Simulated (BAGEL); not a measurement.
# C2H6O2S (SMILES CS(C)(=O)=O) at HF/6-31G(d) (density fitting with cc-pvqz-jkfit, spherical functions)

Aim: the vertical ionisation energy of C2H6O2S at HF/6-31G* (density fitting with cc-pvqz-jkfit, spherical functions), from 2 runs. 

The results are computed with BAGEL 1.2.2.

4 further runs of the same task are left out: 2 that didn't finish, 2 set aside as unsound or not needed. Runs told in other sessions of the task aren't counted.

**What was measured.**

From NIST CCCBDB, for the gas: dipole moment 4.49 D.

The runs below are set against these values where they give the same quantity.

### Step 1. Starting point

C2H6O2S: 11 atoms, total charge 0, spin state singlet. As SMILES, `CS(C)(=O)=O`. Geometry: relaxed at PBE0-D4/def2-TZVP.

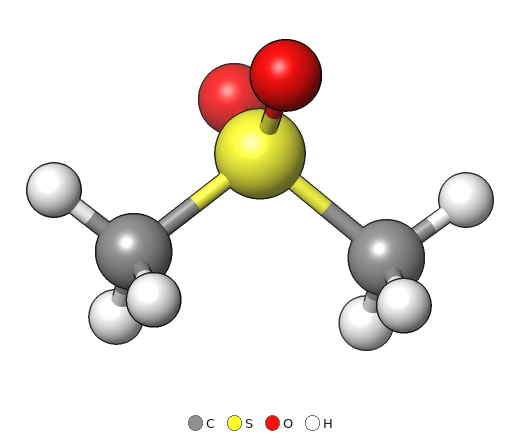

The structure, seen from a chosen angle (carbon grey, sulfur yellow, oxygen red, hydrogen white).

### Step 2. The energy at HF/6-31G(d) (density fitting with cc-pvqz-jkfit, spherical functions)

File calc.json:

```json
{ "bagel": [

{
  "title": "molecule",
  "basis": "6-31gs.json",
  "df_basis": "cc-pvqz-jkfit",
  "angstrom": true,
  "geometry": [
    { "atom": "C", "xyz": [   -1.395080,    0.218240,    0.226770 ] },
    { "atom": "S", "xyz": [    0.130930,    0.378630,   -0.657560 ] },
    { "atom": "C", "xyz": [    1.285050,   -0.536410,    0.325900 ] },
    { "atom": "O", "xyz": [   -0.013600,   -0.299900,   -1.915670 ] },
    { "atom": "O", "xyz": [    0.519040,    1.761480,   -0.622830 ] },
    { "atom": "H", "xyz": [   -1.292500,    0.658370,    1.217690 ] },
    { "atom": "H", "xyz": [   -1.678920,   -0.831870,    0.280330 ] },
    { "atom": "H", "xyz": [   -2.130180,    0.774970,   -0.355220 ] },
    { "atom": "H", "xyz": [    1.361640,   -0.086370,    1.314720 ] },
    { "atom": "H", "xyz": [    2.239660,   -0.458440,   -0.195310 ] },
    { "atom": "H", "xyz": [    0.973950,   -1.578680,    0.381180 ] }
  ]
},
{ "title": "hf" },
{ "title": "print", "file": "orbitals.molden", "orbitals": true }

]}
```

The basis set 6-31G* is read from a file made from the Basis Set Exchange's data (not shown).

Run with:

```console
$ BAGEL_NUM_THREADS=1 BAGEL calc.json > calc.out
```

The program printed:

```text
* using 1 threads per process

  ===============================================================
  ===============================================================

  *** Geometry ***

  { "atom" : "C", "xyz" : [     -2.636319,      0.412414,      0.428533 ] },
  { "atom" : "S", "xyz" : [      0.247422,      0.715507,     -1.242608 ] },
  { "atom" : "C", "xyz" : [      2.428393,     -1.013668,      0.615862 ] },
  { "atom" : "O", "xyz" : [     -0.025700,     -0.566729,     -3.620092 ] },
  { "atom" : "O", "xyz" : [      0.980843,      3.328715,     -1.176978 ] },
  { "atom" : "H", "xyz" : [     -2.442471,      1.244139,      2.301101 ] },
  { "atom" : "H", "xyz" : [     -3.172699,     -1.572006,      0.529747 ] },
  { "atom" : "H", "xyz" : [     -4.025457,      1.464481,     -0.671269 ] },
  { "atom" : "H", "xyz" : [      2.573127,     -0.163216,      2.484461 ] },
  { "atom" : "H", "xyz" : [      4.232344,     -0.866326,     -0.369082 ] },
  { "atom" : "H", "xyz" : [      1.840499,     -2.983273,      0.720326 ] },

  Number of auxiliary basis functions:      878

  Since a DF basis is specified, we compute 2- and 3-index integrals:
    o Being stored without compression. Storage requirement is 0.052 GB

  Number of basis functions:       86
  Number of electrons      :       50

    * METHOD: MOLECULE                             1.12

  *** RHF ***

  === Nuclear Repulsion ===
   276.1421133428

      * DIIS with orbital gradients will be used.

  === RHF iteration (6-31gs.json) ===
      0       -626.03631762          0.02393843           0.22
      1       -626.22484837          0.01749045           0.21
      2       -626.38565073          0.00182849           0.19
      3       -626.38790583          0.00052003           0.22
      4       -626.38810161          0.00006225           0.22
      5       -626.38810550          0.00001368           0.20
      6       -626.38810572          0.00000598           0.20
      7       -626.38810576          0.00000177           0.20
      8       -626.38810576          0.00000063           0.19
      9       -626.38810576          0.00000028           0.20
     10       -626.38810576          0.00000006           0.19
     11       -626.38810576          0.00000002           0.20
     12       -626.38810576          0.00000000           0.19
    * SCF iteration converged.

    * Permanent dipole moment:
           (    0.340030,     0.983201,    -1.707742) a.u.

    * METHOD: HF                                   3.02

    * METHOD: PRINT                                0.02

  ===============================================================
```

Run time: 4.5 s. Hardware: 1 thread of Arm Neoverse V1, shared host; peak memory 0.2 GiB.

### Step 3. The doublet cation, same level

File hf.json:

```json
{ "bagel" : [

{
  "title" : "molecule",
  "basis" : "6-31gs.json",
  "df_basis" : "cc-pvqz-jkfit",
  "angstrom" : true,
  "geometry" : [
    { "atom" : "C", "xyz" : [   -1.395080,    0.218240,    0.226770 ] },
    { "atom" : "S", "xyz" : [    0.130930,    0.378630,   -0.657560 ] },
    { "atom" : "C", "xyz" : [    1.285050,   -0.536410,    0.325900 ] },
    { "atom" : "O", "xyz" : [   -0.013600,   -0.299900,   -1.915670 ] },
    { "atom" : "O", "xyz" : [    0.519040,    1.761480,   -0.622830 ] },
    { "atom" : "H", "xyz" : [   -1.292500,    0.658370,    1.217690 ] },
    { "atom" : "H", "xyz" : [   -1.678920,   -0.831870,    0.280330 ] },
    { "atom" : "H", "xyz" : [   -2.130180,    0.774970,   -0.355220 ] },
    { "atom" : "H", "xyz" : [    1.361640,   -0.086370,    1.314720 ] },
    { "atom" : "H", "xyz" : [    2.239660,   -0.458440,   -0.195310 ] },
    { "atom" : "H", "xyz" : [    0.973950,   -1.578680,    0.381180 ] }
  ]
},
{
  "title" : "uhf",
  "charge" : 1,
  "nopen" : 1
},
{
  "title" : "print",
  "file" : "orbitals.molden",
  "orbitals" : true
}

]}
```

The basis set 6-31G* is read from a file made from the Basis Set Exchange's data (not shown).

Run with:

```console
$ BAGEL_NUM_THREADS=1 BAGEL hf.json > hf.out
```

The program printed:

```text
* using 1 threads per process

  ===============================================================
  ===============================================================

  *** Geometry ***

  { "atom" : "C", "xyz" : [     -2.636319,      0.412414,      0.428533 ] },
  { "atom" : "S", "xyz" : [      0.247422,      0.715507,     -1.242608 ] },
  { "atom" : "C", "xyz" : [      2.428393,     -1.013668,      0.615862 ] },
  { "atom" : "O", "xyz" : [     -0.025700,     -0.566729,     -3.620092 ] },
  { "atom" : "O", "xyz" : [      0.980843,      3.328715,     -1.176978 ] },
  { "atom" : "H", "xyz" : [     -2.442471,      1.244139,      2.301101 ] },
  { "atom" : "H", "xyz" : [     -3.172699,     -1.572006,      0.529747 ] },
  { "atom" : "H", "xyz" : [     -4.025457,      1.464481,     -0.671269 ] },
  { "atom" : "H", "xyz" : [      2.573127,     -0.163216,      2.484461 ] },
  { "atom" : "H", "xyz" : [      4.232344,     -0.866326,     -0.369082 ] },
  { "atom" : "H", "xyz" : [      1.840499,     -2.983273,      0.720326 ] },

  Number of auxiliary basis functions:      878

  Since a DF basis is specified, we compute 2- and 3-index integrals:
    o Being stored without compression. Storage requirement is 0.052 GB

  Number of basis functions:       86
  Number of electrons      :       50

    * METHOD: MOLECULE                             1.09

  *** Open-shell HF ***

  === Nuclear Repulsion ===
   276.1421133428

      * DIIS with orbital gradients will be used.

  === UHF iteration (6-31gs.json) ===
      0       -625.60327015          0.04990160           0.42
      1       -625.75976717          0.04151401           0.42
      2       -625.84528681          0.03247066           0.42
      3       -625.99092511          0.00177956           0.45
      4       -625.99400674          0.00101550           0.41
      5       -625.99537199          0.00068371           0.41
      6       -625.99635055          0.00023609           0.41
      7       -625.99646291          0.00007191           0.41
      8       -625.99647462          0.00002260           0.42
      9       -625.99647680          0.00000978           0.43
[... 30 lines of this table left out ...]
     40       -625.99647769          0.00000003           0.41
     41       -625.99647769          0.00000002           0.42
     42       -625.99647769          0.00000002           0.42
     43       -625.99647769          0.00000001           0.42
    * SCF iteration converged.

    * S^2 (UHF) is 0.7887

    * Permanent dipole moment:
           (    0.351103,     1.015290,    -1.763468) a.u.

    * METHOD: UHF                                 18.84

    * METHOD: PRINT                                0.02

  ===============================================================
```

It took 20 s on 1 thread of Arm Neoverse V1, shared host; peak memory 0.19 GiB.

### Step 4. Summary of results

At HF/6-31G* (density fitting with cc-pvqz-jkfit, spherical functions):

| quantity | value |
| --- | --- |
| singlet C2H6O2S: total energy | -626.38811 Eh |
| singlet C2H6O2S: dipole moment | 5.08 D |
| singlet C2H6O2S: HOMO energy | -11.97 eV |
| singlet C2H6O2S: LUMO energy | 5.45 eV |
| singlet C2H6O2S: HOMO–LUMO gap | 17.42 eV |
| doublet cation: total energy | -625.99648 Eh |
| doublet cation: ⟨S²⟩ | 0.789 |
| vertical ionisation energy (to the doublet cation) | 10.657 eV |

What this shows: The vertical ionisation energy comes to 10.66 eV (246 kcal/mol). −ε(HOMO) before ionisation, 11.97 eV, is 1.32 eV above this ionisation energy. At HF/6-31G*: Experiment gives 4.49 D for the dipole moment (NIST CCCBDB), so the computed value is 0.59 D (13 %) too high.
